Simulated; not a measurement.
# Mo (Im-3m) as a conductor: channels at the Fermi level, part 2 of 3

Aim: how many channels does Mo (Im-3m) offer at the Fermi level, and how does that depend on direction?

unnamed code; plane-wave DFT, r2SCAN, PAW files; ballistic transport by layer matching (Landauer), zero bias.

So far, lead conductance per cell (G₀): step 3 (current along the normal of (100)) 1.56.

## (4) Current along the normal of (110)

The cell is set up so that its first two vectors span the (110) plane. A perfect crystal passes every channel, so the count of right-moving states at the Fermi level is the result.

This run holds the same structure in another cell (a 3.147 → 2.725 Å, b 3.147 → 2.725 Å, c 3.147 → 4.450 Å, γ 90.0 → 109.5°).

The input, input.yaml:

```yaml
crystal:
  lattice:
    - [2.7252347214, 0.0, 0.0]
    - [-0.9084115738, 2.5693759358, 0.0]
    - [0.0, 0.0, 4.4502896645]
  atoms:
    - { symbol: Mo, position: [0.0, 0.0, 0.0] }
    - { symbol: Mo, position: [0.5, 0.5, 0.5] }
hamiltonian:
  xc: r2scan
scf:
  occupations: { method: fermi_dirac, width: 0.05 }
kpoints:
  mp_grid: { grid: [15, 15, 9] }
output:
  transmission:
    leads: [[0, 0]]
    kmesh: [32, 32]
    e_range: [-0.27, 0.27]
    de: 0.036
```

Command:

```bash
dft run input.yaml --threads 2 --pin off --max-ram 4096MiB --backend cpu --events-out ev --progress --plain --runs-dir out
```

Numbers of over 12 decimals in the logs are rounded to 6 here.

The log of the run:

```text
[...]
Crystal: 2 atoms, lattice volume = 31.162 Å³
Basis set: ecut = 500 eV, 773 PW (Γ), exchange–correlation on 80×80×144 points (64 copies of the dense FFT grid, shifted against one another)
Bands: 18, of which v1, the nominal top of the filled ones, is band 14 counted from 1 (13 counted from 0)
Symmetry: 16 space group operations
[...]
k-points: 320 of 2025
[...]
SCF iter   1: F=—  HF=-9935.198610 eV  |F-HF|=—  |Δ(HF+E_count)|=         —  Δρ=9.47e-3  dr2=2.14e-2  dr2_τ=4.05e-2  ethr=1.77e-3  ⟨swp⟩=5.3  Hψ=26691  notcnv=0
[...]
SCF iter   6: F=-9935.198639 eV  HF=-9935.198639 eV  |F-HF|=9.71e-10  |Δ(HF+E_count)|=   6.48e-8  Δρ=4.49e-6  dr2=1.92e-9  dr2_τ=5.11e-10  ethr=1.98e-10  ⟨swp⟩=1.1  Hψ=16658  notcnv=0
SCF 1 converged in 6 iterations: F = -9935.198639 eV  dr2 = 1.92e-9
[...]
transmission: 224 of 2184 steps passed
transmission: 440 of 2184 steps passed
[...]
transmission: 2184 of 2184 steps passed
SCF converged after 6 iterations
Free energy (F): -9935.198639 eV
[...]
Internal energy: -9935.189476 eV  (E = F + TS)
E sigma→0 (E₀):  -9935.194058 eV
Entropy (-TS):   -0.009163 eV (-4.582 meV/atom)
Fermi energy:    21.126532 eV
[...]
--- Band table (eV; the first three rows and the last of 320) ---
  k-point 0: bands = [... 10 lower, 17.5425, 19.7034, 19.7052, 19.7066, 22.7154, 23.0309, 23.0474, 23.0485]
  k-point 1: bands = [... 10 lower, 17.5955, 19.6241, 19.6910, 19.8379, 22.2498, 22.9237, 23.0483, 23.0919]
  k-point 2: bands = [... 10 lower, 17.7514, 19.3949, 19.6312, 20.2357, 21.3376, 22.6469, 22.9885, 23.0568]
  k-point 319: bands = [... 10 lower, 17.2391, 18.1456, 19.7641, 20.9071, 21.3507, 21.7572, 25.4599, 25.6023]
--- Transmission ---
  basis      : 69 plane waves across, 8 finite elements along
  points     : 273, standing for a mesh of 32 x 32
[...]
crystal 0  : Mo2, at the sites [0, 0], period 4.4503 Å: whole cells are its period
[...]
filled         : 35.8 meV under the level at which it is neutral
    channels       : 1.064453e0 a spin
[...]
slowest decay  : 0.0138 /Å at (0.4062, 0.1250)
```

It took 1.8 min on 2 threads of AMD EPYC 9R45, shared host; peak memory 0.55 GiB; 2.1 min of CPU time.

Numbers from this step:

- free energy: -9935.1986 eV
- energy at zero smearing: -9935.1941 eV
- Fermi energy: 21.13 eV
- cell area: 7.002 Å²
- ballistic conductance of the lead: 1.18e15 S/m²
- estimated errors of the lead's conductance: 0, 5.8, 0.1 % (band edges, k-mesh, distance from neutral)
- lead conductance per cell: 1.062 G₀

Per spin. Open channels, zone mean, lead against energy, zero at the Fermi level:

| energy (eV) | open channels, zone mean, lead |
| --- | --- |
| -0.270 | 0.996 |
| -0.234 | 0.992 |
| -0.198 | 1.02 |
| -0.162 | 1.00 |
| -0.126 | 1.03 |
| -0.090 | 1.04 |
| -0.054 | 1.06 |
| -0.018 | 1.06 |
| 0.018 | 1.06 |
| 0.054 | 1.04 |
| 0.090 | 1.04 |
| 0.126 | 1.06 |
| 0.162 | 1.08 |
| 0.198 | 1.11 |
| 0.234 | 1.19 |
| 0.270 | 1.24 |

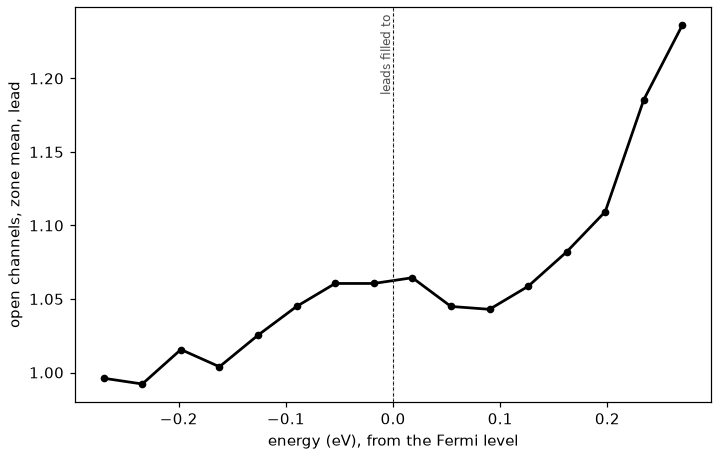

Open channels, zone mean, lead against energy.

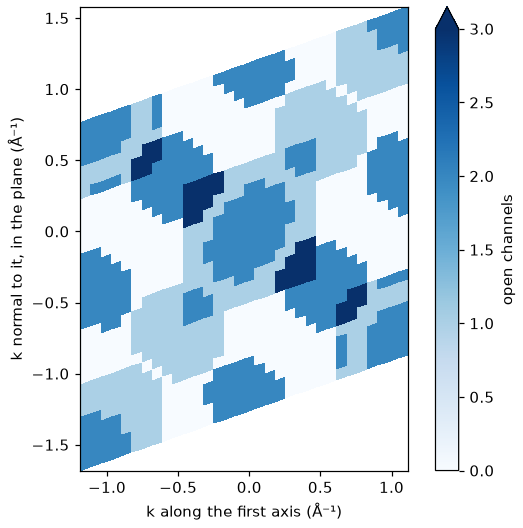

Open channels over k1 and k2. At -0.0180 eV from the Fermi level (the log's summary may quote the solved energy on the other side of it).

K parallel (0, 0); listed up to 1.5 Å⁻¹. Im kz of the slowest decaying states against energy, zero at the Fermi level:

| energy (eV) | decay 1 (Å⁻¹) | decay 2 (Å⁻¹) | decay 3 (Å⁻¹) |
| --- | --- | --- | --- |
| -0.270 | 0.442 | 0.513 | 1.04 |
| -0.234 | 0.440 | 0.519 | 1.03 |
| -0.198 | 0.438 | 0.525 | 1.03 |
| -0.162 | 0.436 | 0.531 | 1.02 |
| -0.126 | 0.434 | 0.537 | 1.02 |
| -0.090 | 0.432 | 0.542 | 1.01 |
| -0.054 | 0.429 | 0.548 | 1.01 |
| -0.018 | 0.426 | 0.553 | 1.00 |
| 0.018 | 0.423 | 0.558 | 0.997 |
| 0.054 | 0.420 | 0.563 | 0.992 |
| 0.090 | 0.416 | 0.568 | 0.986 |
| 0.126 | 0.413 | 0.573 | 0.980 |
| 0.162 | 0.409 | 0.578 | 0.975 |
| 0.198 | 0.405 | 0.582 | 0.969 |
| 0.234 | 0.401 | 0.587 | 0.963 |
| 0.270 | 0.396 | 0.591 | 0.957 |

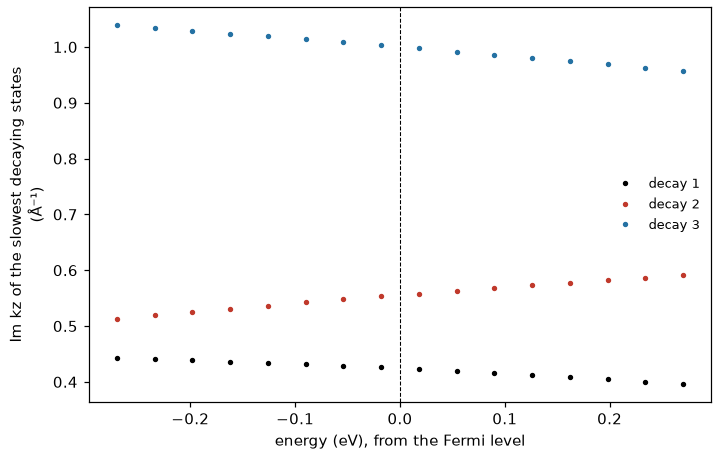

Im kz of the slowest decaying states against energy.

The ballistic conductance of the lead is 1.2e15 S/m², 3.9 % under the 1.2e15 S/m² of the last finished run, within the error estimates, leads' steps apart, of 5.1 and 5.8 %.

## (5) Current along the normal of (111)

System of this step: Mo. Symmetry: Im-3m, No. 229, cubic system. Conventional cell: a = 3.147 Å, b = 3.147 Å, c = 3.147 Å, α = 90.00°, β = 90.00°, γ = 90.00°. Mo has 8 Mo at 2.73 Å nearest. built on the (1 1 1) plane.

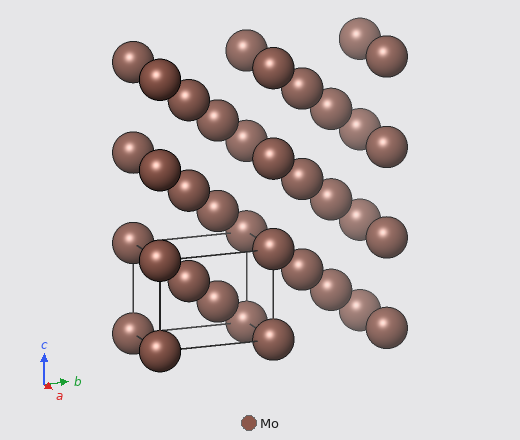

The cell of this step (molybdenum brown). 1×2×3 cells are drawn. Some periodic images of atoms are drawn too.

The input, input.yaml:

```yaml
crystal:
  lattice:
    - [4.4502896645, 0.0, 0.0]
    - [-2.2251448322, 3.8540639036, 0.0]
    - [0.0, 0.0, 2.7252347214]
  atoms:
    - { symbol: Mo, position: [0.0, 0.0, 0.0] }
    - { symbol: Mo, position: [0.3333333333, 0.6666666667, 0.3333333333] }
    - { symbol: Mo, position: [0.6666666667, 0.3333333333, 0.6666666667] }
hamiltonian:
  xc: r2scan
scf:
  occupations: { method: fermi_dirac, width: 0.05 }
kpoints:
  mp_grid: { grid: [10, 10, 14] }
output:
  transmission:
    leads: [[0, 0]]
    kmesh: [22, 22]
    e_range: [-0.27, 0.27]
    de: 0.036
```

The log of the run:

```text
[...]
Crystal: 3 atoms, lattice volume = 46.742 Å³
Basis set: ecut = 500 eV, 1179 PW (Γ), exchange–correlation on 144×144×80 points (64 copies of the dense FFT grid, shifted against one another)
Bands: 26, of which v1, the nominal top of the filled ones, is band 21 counted from 1 (20 counted from 0)
Symmetry: 36 space group operations
[...]
k-points: 160 of 1400
[...]
SCF iter   1: F=—  HF=-14902.789597 eV  |F-HF|=—  |Δ(HF+E_count)|=         —  Δρ=9.62e-3  dr2=3.47e-2  dr2_τ=6.05e-2  ethr=1.77e-3  ⟨swp⟩=5.3  Hψ=15906  notcnv=0
[...]
SCF iter   6: F=-14902.788946 eV  HF=-14902.788946 eV  |F-HF|=1.12e-9  |Δ(HF+E_count)|=   6.86e-8  Δρ=3.72e-6  dr2=1.90e-9  dr2_τ=5.66e-10  ethr=1.83e-10  ⟨swp⟩=1.4  Hψ=12097  notcnv=0
SCF 1 converged in 6 iterations: F = -14902.788946 eV  dr2 = 1.90e-9
[...]
transmission: 24 of 208 steps passed
transmission: 44 of 208 steps passed
[...]
transmission: 208 of 208 steps passed
SCF converged after 6 iterations
Free energy (F): -14902.788946 eV
[...]
Internal energy: -14902.772378 eV  (E = F + TS)
E sigma→0 (E₀):  -14902.780662 eV
Entropy (-TS):   -0.016567 eV (-5.522 meV/atom)
Fermi energy:    21.192364 eV
[...]
--- Band table (eV; the first three rows and the last of 160) ---
  k-point 0: bands = [... 17 lower, 18.6753, 18.6753, 19.7010, 19.7031, 19.7031, 23.0423, 23.0423, 23.4592, ... 1 higher]
  k-point 1: bands = [... 17 lower, 18.7894, 18.7894, 19.6356, 19.6356, 19.8764, 22.9757, 22.9757, 23.4360, ... 1 higher]
  k-point 2: bands = [... 17 lower, 18.6851, 18.6851, 19.4263, 19.4263, 20.4061, 22.8459, 22.8459, 23.5929, ... 1 higher]
  k-point 159: bands = [... 17 lower, 18.5759, 19.3461, 19.5764, 19.5764, 21.3605, 21.7557, 21.7557, 25.7024, ... 1 higher]
--- Transmission ---
  basis      : 187 plane waves across, 4 finite elements along
  points     : 52, standing for a mesh of 22 x 22
[...]
crystal 0  : Mo3, at the sites [0, 0], period 2.7252 Å: whole cells are its period
[...]
filled         : 35.7 meV over the level at which it is neutral
    channels       : 2.743802e0 a spin
[...]
slowest decay  : 0.1027 /Å at (0.3182, 0.2727)
```

Wall time 2.4 min (2 threads); peak memory 0.59 GiB.

This step gave:

```
free energy                                : -14902.7889 eV
energy at zero smearing                    : -14902.7807 eV
Fermi energy                               : 21.19 eV
cell area                                  : 17.15 Å²
ballistic conductance of the lead          : 1.24e15 S/m²
estimated errors of the lead's conductance : 0, 4, 0.7 % (band edges, k-mesh, distance from neutral)
lead conductance per cell                  : 2.744 G₀
```

Per spin. Table of open channels, zone mean, lead by energy, zero at the Fermi level:

| energy (eV) | open channels, zone mean, lead |
| --- | --- |
| -0.270 | 2.52 |
| -0.234 | 2.52 |
| -0.198 | 2.58 |
| -0.162 | 2.56 |
| -0.126 | 2.63 |
| -0.090 | 2.76 |
| -0.054 | 2.73 |
| -0.018 | 2.71 |
| 0.018 | 2.74 |
| 0.054 | 2.81 |
| 0.090 | 2.82 |
| 0.126 | 2.84 |
| 0.162 | 2.98 |
| 0.198 | 3.12 |
| 0.234 | 3.30 |
| 0.270 | 3.39 |

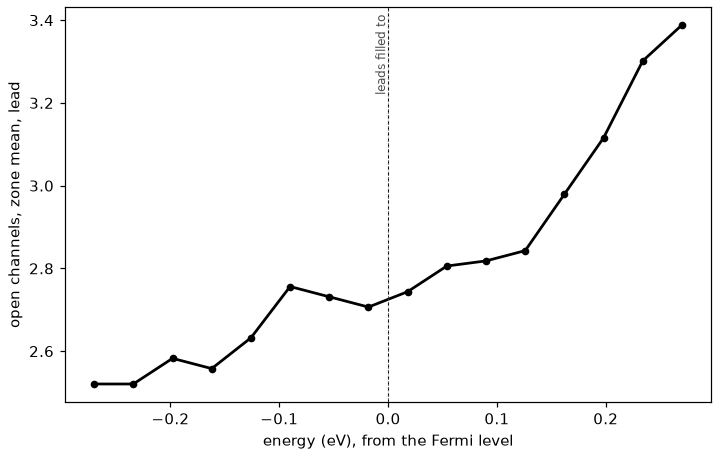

Open channels, zone mean, lead against energy.

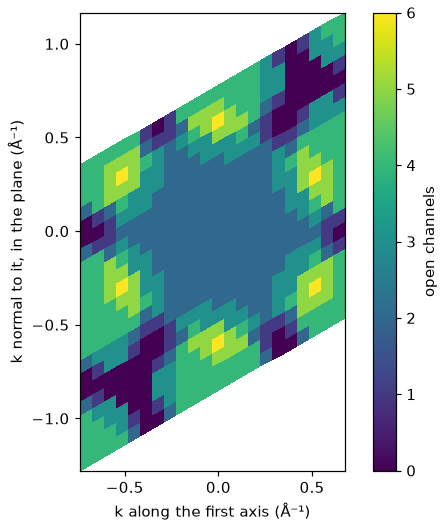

Open channels over k1 and k2. At -0.0180 eV from the Fermi level (the log's summary may quote the solved energy on the other side of it).

K parallel (0, 0); listed up to 1.5 Å⁻¹. Im kz of the slowest decaying states against energy, zero at the Fermi level:

| energy (eV) | decay 1 (Å⁻¹) | decay 2 (Å⁻¹) | decay 3 (Å⁻¹) | decay 4 (Å⁻¹) |
| --- | --- | --- | --- | --- |
| -0.270 | 0.427 | 0.527 | 0.590 | 1.15 |
| -0.234 | 0.430 | 0.528 | 0.588 | 1.15 |
| -0.198 | 0.432 | 0.529 | 0.586 | 1.14 |
| -0.162 | 0.434 | 0.530 | 0.584 | 1.14 |
| -0.126 | 0.437 | 0.530 | 0.582 | 1.14 |
| -0.090 | 0.439 | 0.530 | 0.580 | 1.13 |
| -0.054 | 0.441 | 0.531 | 0.577 | 1.13 |
| -0.018 | 0.443 | 0.531 | 0.574 | 1.13 |
| 0.018 | 0.445 | 0.531 | 0.571 | 1.12 |
| 0.054 | 0.448 | 0.530 | 0.568 | 1.12 |
| 0.090 | 0.450 | 0.530 | 0.565 | 1.12 |
| 0.126 | 0.452 | 0.530 | 0.562 | 1.11 |
| 0.162 | 0.454 | 0.529 | 0.559 | 1.11 |
| 0.198 | 0.456 | 0.528 | 0.555 | 1.11 |
| 0.234 | 0.457 | 0.527 | 0.551 | 1.10 |
| 0.270 | 0.459 | 0.526 | 0.547 | 1.10 |

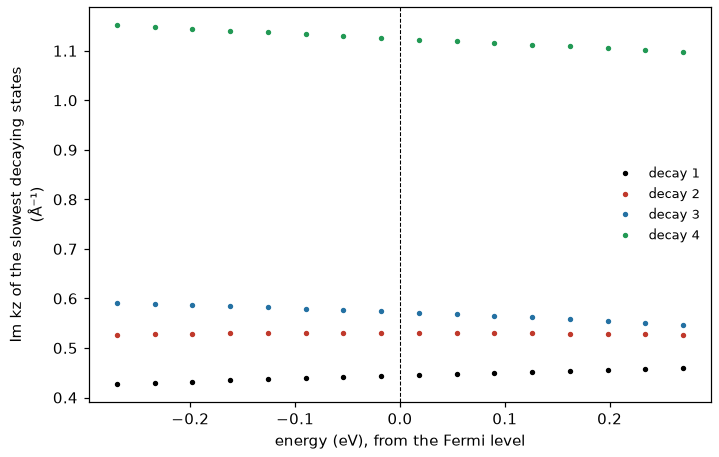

Im kz of the slowest decaying states, plotted against energy.

The ballistic conductance of the lead is 1.2e15 S/m², 5.4 % over the 1.2e15 S/m² of the last finished run, within the error estimates, leads' steps apart, of 5.8 and 4 %.

(Continued in part 3 of 3.)

[Logs are printed without paths, hosts, clocks, repeated set-up lines and the standing remarks that a program may print on its own settings, such as how far it seeks lower states.]

[Hosts, paths, dates, database ids (printed as entryN), source tags and the programs' standing remarks are cut or masked in the printed files.]
